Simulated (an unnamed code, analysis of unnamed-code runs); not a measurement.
# Preparing LaNbO4 (C2/c) as a host crystal, part 4 of 4

Aim: the runs on the perfect crystal LaNbO4 (C2/c) that a defect calculation needs first.

unnamed code; plane-wave PAW DFT, LDA; relaxation of the host's cell and atoms (the session's first sound run).

So far. Step 3 (Dielectric tensors of the host): The principal values of the electronic dielectric tensor are 4.81, 4.83 and 5.38. The principal values of the static dielectric tensor are 15.08, 15.92 and 33.38.

### Step 7. Defect free supercell relaxed from displaced atoms

This step: plane-wave PAW DFT, LDA; relaxation of the defect-free supercell from random displacements, a test of the host's stability (unnamed code).

pristine.rattled/input.yaml reads:

```yaml
crystal:
  lattice:
    - [3.5788235205, -5.6333765809, 0.0346514704]
    - [3.5788235205, 5.6333765809, 0.0346514704]
    - [-6.5993718676, 0.0, 7.7802318486]
  atoms:
    - { symbol: La, position: [0.6314515945, 0.3685484055, 0.375] }
    - { symbol: La, position: [0.3685484055, 0.6314515945, 0.125] }
    - { symbol: Nb, position: [0.0981265334, 0.9018734666, 0.375] }
    - { symbol: Nb, position: [0.9018734666, 0.0981265334, 0.125] }
    - { symbol: O, position: [0.7984677416, 0.7375102928, 0.1509928496] }
    - { symbol: O, position: [0.2624897072, 0.2015322584, 0.0990071504] }
    - { symbol: O, position: [0.2015322584, 0.2624897072, 0.3490071505] }
    - { symbol: O, position: [0.7375102928, 0.7984677416, 0.4009928495] }
    - { symbol: O, position: [0.0562581468, 0.6451411197, 0.419007079] }
    - { symbol: O, position: [0.3548588803, 0.9437418532, 0.330992921] }
    - { symbol: O, position: [0.9437418532, 0.3548588803, 0.080992921] }
    - { symbol: O, position: [0.6451411197, 0.0562581468, 0.169007079] }
    - { symbol: La, position: [0.6314515945, 0.3685484055, 0.875] }
    - { symbol: La, position: [0.3685484055, 0.6314515945, 0.625] }
    - { symbol: Nb, position: [0.0981265334, 0.9018734666, 0.875] }
    - { symbol: Nb, position: [0.9018734666, 0.0981265334, 0.625] }
    - { symbol: O, position: [0.7984677416, 0.7375102928, 0.6509928496] }
    - { symbol: O, position: [0.2624897072, 0.2015322584, 0.5990071504] }
    - { symbol: O, position: [0.2015322584, 0.2624897072, 0.8490071505] }
    - { symbol: O, position: [0.7375102928, 0.7984677416, 0.9009928496] }
    - { symbol: O, position: [0.0562581468, 0.6451411197, 0.919007079] }
    - { symbol: O, position: [0.3548588803, 0.9437418532, 0.830992921] }
    - { symbol: O, position: [0.9437418532, 0.3548588803, 0.580992921] }
    - { symbol: O, position: [0.6451411197, 0.0562581468, 0.669007079] }
basis:
  ecutwfc: 420
  xc_grid: 2
hamiltonian:
  xc: lda
kpoints:
  mp_grid: { grid: [1, 1, 1] }
scf:
  occupations: { method: fermi_dirac, width: 0.01 }
  max_iter: 80
output:
  forces: true
relax:
  f_tol: 0.01
  max_steps: 120
  random_displacement: { amplitude: 0.08, seed: 57 }
checkpoint:
  write: "../pristine.rattled.run"
  compress: false
  write_wavefunctions: false
  write_every: 100000
```

Command:

```
$ dft run input.yaml --threads 4 --pin off --max-ram 7536MiB --backend cpu --events-out ev --progress --plain --runs-dir out
```

Numbers of over 12 decimals in the logs are rounded to 6 here.

What it wrote:

```text
[...]
Crystal: 24 atoms, lattice volume = 316.289 Å³
Basis set: ecut = 420 eV, 6147 PW (Γ), exchange–correlation on 90×90×144 points (8 copies of the dense FFT grid, shifted against one another)
Bands: 120, of which v1, the nominal top of the filled ones, is band 96 counted from 1 (95 counted from 0)
Symmetry: 1 space group operations
k-points: 1
[...]
SCF iter   1: F=—  HF=-50993.776209 eV  |F-HF|=—  |Δ(HF+E_count)|=         —  Δρ=1.66e-2  dr2=7.55e-1  ethr=1.77e-3  ⟨swp⟩=7.0  Hψ=542  notcnv=0
[...]
SCF iter   8: F=-50993.595170 eV  HF=-50993.595170 eV  |F-HF|=3.36e-7  |Δ(HF+E_count)|=   7.31e-7  Δρ=1.59e-5  dr2=6.96e-7  ethr=1.30e-9  ⟨swp⟩=4.0  Hψ=364  notcnv=0
SCF 1 converged in 8 iterations: F = -50993.595170 eV  dr2 = 6.96e-7
[...]
relax step   1: F+E_penalty+E_count = -50993.59516988 eV  Δ(F+E_penalty+E_count) = +0.000e0 eV  max|allowed force component| = 3.652e0 eV/Å  Δτ_max = 0.0000 Å  (8 SCF iters, dr2 threshold 2.50e-6 eV, accepted)
[...]
relax step   2: F+E_penalty+E_count = -50994.95004361 eV  Δ(F+E_penalty+E_count) = -1.355e0 eV  max|allowed force component| = 1.120e0 eV/Å  Δτ_max = 0.1959 Å  (7 SCF iters, dr2 threshold 1.00e-4 eV, accepted)
relax step   3: F+E_penalty+E_count = -50995.23815869 eV  Δ(F+E_penalty+E_count) = -2.881e-1 eV  max|allowed force component| = 3.570e-1 eV/Å  Δτ_max = 0.1940 Å  (7 SCF iters, dr2 threshold 7.84e-5 eV, accepted)
relax step   4: F+E_penalty+E_count = -50995.11952485 eV  Δ(F+E_penalty+E_count) = +1.186e-1 eV  max|allowed force component| = 7.561e-1 eV/Å  Δτ_max = 0.1663 Å  (7 SCF iters, dr2 threshold 1.20e-5 eV, rejected (line search))
relax step   5: F+E_penalty+E_count = -50995.34054129 eV  Δ(F+E_penalty+E_count) = -1.024e-1 eV  max|allowed force component| = 1.225e-1 eV/Å  Δτ_max = 0.0832 Å  (9 SCF iters, accepted)
relax step   6: F+E_penalty+E_count = -50995.35899241 eV  Δ(F+E_penalty+E_count) = -1.845e-2 eV  max|allowed force component| = 9.889e-3 eV/Å  Δτ_max = 0.0440 Å  (7 SCF iters, dr2 threshold 1.52e-6 eV, accepted)
[...]
SCF iter   4: F=-50995.358992 eV  HF=-50995.358992 eV  |F-HF|=7.93e-10  |Δ(HF+E_count)|=   1.32e-8  Δρ=8.49e-7  dr2=2.67e-9  ethr=5.21e-11  ⟨swp⟩=4.0  Hψ=352  notcnv=0
SCF 7 converged in 4 iterations: F = -50995.358992 eV  dr2 = 2.67e-9
relax step   7: F+E_penalty+E_count = -50995.35899247 eV  Δ(F+E_penalty+E_count) = -5.955e-8 eV  max|allowed force component| = 9.684e-3 eV/Å  Δτ_max = 0.0000 Å  (4 SCF iters, accepted)
SCF converged after 4 iterations
Free energy (F): -50995.358992 eV
[...]
Internal energy: -50995.358992 eV  (E = F + TS)
E sigma→0 (E₀):  -50995.358992 eV
Fermi energy:    11.175407 eV
[...]
--- Forces (eV/Å), atoms counted from 1 ---
  atom   1  La     0.00175266    -0.00968385    -0.00320588
  atom   2  La     0.00163801     0.00358295     0.00092071
  atom   3  Nb    -0.00359669    -0.00513842    -0.00046681
  atom   4  Nb    -0.00094327     0.00126014    -0.00732004
  atom   5  O      0.00850215     0.00182057    -0.00184295
  atom   6  O     -0.00088912    -0.00219959     0.00412428
  atom   7  O     -0.00030517     0.00550754     0.00435654
  atom   8  O      0.00519561     0.00217992    -0.00572991
  atom   9  O     -0.00030344     0.00553205     0.00000519
  atom  10  O     -0.00241647     0.00530037    -0.00015576
  atom  11  O      0.00023101    -0.00376342    -0.00067707
  atom  12  O     -0.00132111    -0.00516620     0.00581388
  atom  13  La    -0.00018181    -0.00331205     0.00366345
  atom  14  La     0.00027761     0.00646124     0.00360797
  atom  15  Nb    -0.00078833    -0.00106151     0.00352708
  atom  16  Nb     0.00273714     0.00241874     0.00628344
  atom  17  O      0.00064372    -0.00623038    -0.00675604
  atom  18  O     -0.00604849    -0.00349714     0.00100512
  atom  19  O     -0.00447635     0.00314563    -0.00222908
  atom  20  O      0.00244459     0.00489661    -0.00293074
  atom  21  O     -0.00177981     0.00263175     0.00080124
  atom  22  O     -0.00037656     0.00164617    -0.00357707
  atom  23  O     -0.00328197    -0.00327285    -0.00074081
  atom  24  O      0.00329023    -0.00305623     0.00152358
  max |Σ_I F_I| component: 4.15e-6 eV/Å
--- Relaxed structure (7 steps of the walk, 6 accepted, 0 SCFs on fresh bases) ---
  F+E_penalty+E_count = -50995.35899247 eV   max|allowed force component| = 9.684e-3 eV/Å
  atoms:
    - { symbol: La, position: [0.633484, 0.374767, 0.378129] }
    - { symbol: La, position: [0.373421, 0.634677, 0.128062] }
    - { symbol: Nb, position: [0.101561, 0.906696, 0.378055] }
    - { symbol: Nb, position: [0.905396, 0.102751, 0.128062] }
    - { symbol: O, position: [0.799897, 0.734175, 0.153326] }
    - { symbol: O, position: [0.273530, 0.208050, 0.102881] }
    - { symbol: O, position: [0.206693, 0.274556, 0.352832] }
    - { symbol: O, position: [0.733160, 0.801231, 0.403373] }
    - { symbol: O, position: [0.074139, 0.671071, 0.438723] }
    - { symbol: O, position: [0.337262, 0.934126, 0.317497] }
    - { symbol: O, position: [0.932900, 0.338448, 0.067515] }
    - { symbol: O, position: [0.669603, 0.075221, 0.188545] }
    - { symbol: La, position: [0.633399, 0.374619, 0.878008] }
    - { symbol: La, position: [0.373364, 0.634627, 0.628042] }
    - { symbol: Nb, position: [0.101544, 0.906703, 0.878103] }
    - { symbol: Nb, position: [0.905352, 0.102713, 0.628074] }
    - { symbol: O, position: [0.800114, 0.734695, 0.653386] }
    - { symbol: O, position: [0.273659, 0.208162, 0.602856] }
    - { symbol: O, position: [0.206880, 0.274913, 0.852883] }
    - { symbol: O, position: [0.733278, 0.801259, 0.903351] }
    - { symbol: O, position: [0.074022, 0.670966, 0.938638] }
    - { symbol: O, position: [0.337262, 0.934187, 0.817564] }
    - { symbol: O, position: [0.932848, 0.338409, 0.567467] }
    - { symbol: O, position: [0.669635, 0.075194, 0.688631] }
```

Run time: 5.5 s. Hardware: 4 threads of Intel Xeon Platinum 8375C at 2.90GHz (Ice Lake), shared host; peak memory 0.72 GiB.

Relaxation path:

```tsv
step	energy less that of the first step (eV)	largest force component (eV/Å)
1	0.0000	3.6523
2	-1.3549	1.1202
3	-1.6430	0.3570
4	-1.5244	0.7561
5	-1.7454	0.1225
6	-1.7638	0.0099
7	-1.7638	0.0097
```

Relaxation step 4 was tried and not accepted.

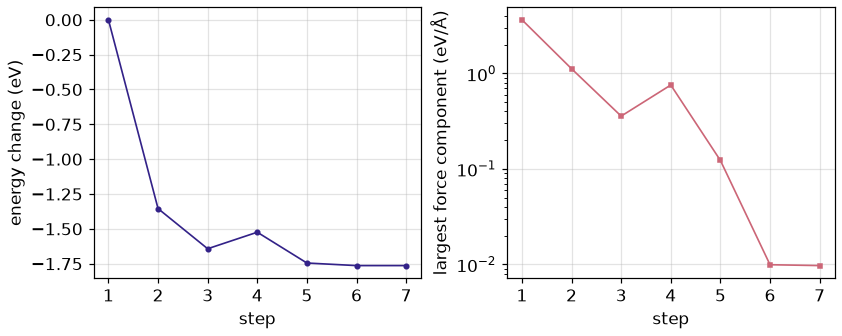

Energy and largest force along the relaxation.

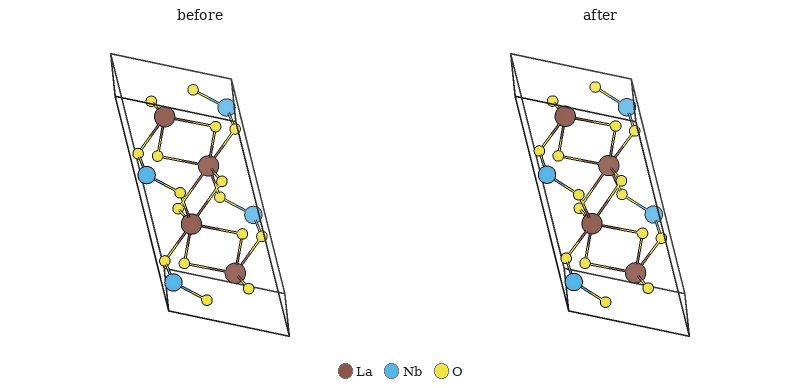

Before and after, at one scale.

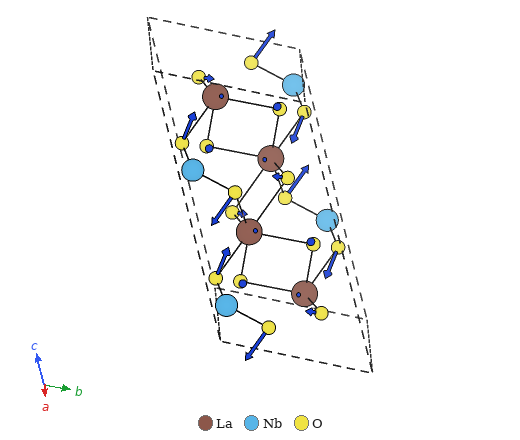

Displacements in the relaxation from the typed sites, exaggerated, the mean shift taken out; the longest in the cell stands for 0.14 Å.

The atoms that moved most (Å, from the sites as typed, ahead of the random displacement, the mean shift of all atoms taken out):

```tsv
atom	dx	dy	dz	length
O9	0.018	0.038	0.131	0.137
O23	-0.017	-0.038	-0.130	0.137
O11	-0.017	-0.038	-0.130	0.137
O10	-0.017	0.038	-0.130	0.137
O21	0.018	0.038	0.130	0.137
O24	0.017	-0.038	0.130	0.137
O22	-0.017	0.038	-0.130	0.136
O12	0.018	-0.038	0.129	0.136
```

The relaxed structure:

```xyz
24
Lattice="3.5788 -5.6334 0.0347 3.5788 5.6334 0.0347 -6.5994 0.0000 7.7802" Properties=species:S:1:pos:R:3 pbc="T T T"
La    1.1129   -1.4575    2.9769
La    2.7627    1.4718    1.0313
Nb    1.1134    4.5356    2.9763
Nb    2.7628   -4.5216    1.0313
O     4.4783   -0.3702    1.2461
O     1.0445   -0.3689    0.8171
O    -0.6062    0.3823    2.7618
O     2.8293    0.3835    3.1915
O    -0.2283    3.3627    3.4392
O     2.4548    3.3624    2.5143
O     4.1044   -3.3488    0.5693
O     1.4213   -3.3484    1.4927
La   -2.1868   -1.4578    6.8660
La   -0.5373    1.4718    4.9212
Nb   -2.1866    4.5358    6.8668
Nb   -0.5372   -4.5216    4.9215
O     1.1809   -0.3685    5.1367
O    -2.2541   -0.3690    4.7071
O    -3.9042    0.3833    6.6523
O    -0.4697    0.3830    7.0815
O    -3.5282    3.3628    7.3286
O    -0.8451    3.3627    6.4049
O     0.8047   -3.3487    4.4591
O    -1.8789   -3.3487    5.3835
```

The relaxation ends 73 meV an atom lower than the displaced start, with a largest force component of 0.0097 eV/Å.

### Step 8. Summary of results

- primitive cell vectors, lengths: 6.674, 6.674, 5.101 Å
- electronic dielectric constant: principal values (4.81, 4.83, 5.38)
- static dielectric constant: principal values (15.08, 15.92, 33.38)
- gap on the k-mesh of the response run (PBEsol): 3.61 eV
- supercell relaxed in its symmetry less the displaced and relaxed one: 0.000 eV
- energy an atom at the zone centre alone less that on the dense mesh: 0.043 eV

**Reading.** Step 6: First to last step the energy falls by 0.364 eV; the largest move, 0.14 Å, is that of O12 and 7 other atoms alike. Step 7: The energy fell by 1.764 eV from the randomly displaced start; against the sites as typed, O9 ends farthest off, by 0.14 Å, once the mean shift is taken out. The displaced cell ends within 0.01 eV of the symmetric one relaxed in its symmetry, so no lower structure shows in this supercell. The k-mesh can miss the band edges, so this gap is an upper bound at this level. All at zero temperature.

[Logs are printed without paths, hosts, clocks, repeated set-up lines and the standing remarks that a program may print on its own settings, such as how far it seeks lower states.]

[Hosts, paths, dates, database ids (printed as entryN), source tags and the programs' standing remarks are cut or masked in the printed files.]

[Runs of the host that timed out are not shown.]

[For some hosts the program warned that the k-mesh of the response run may be too coarse for force constants and the static dielectric constant; such warnings are not always shown.]
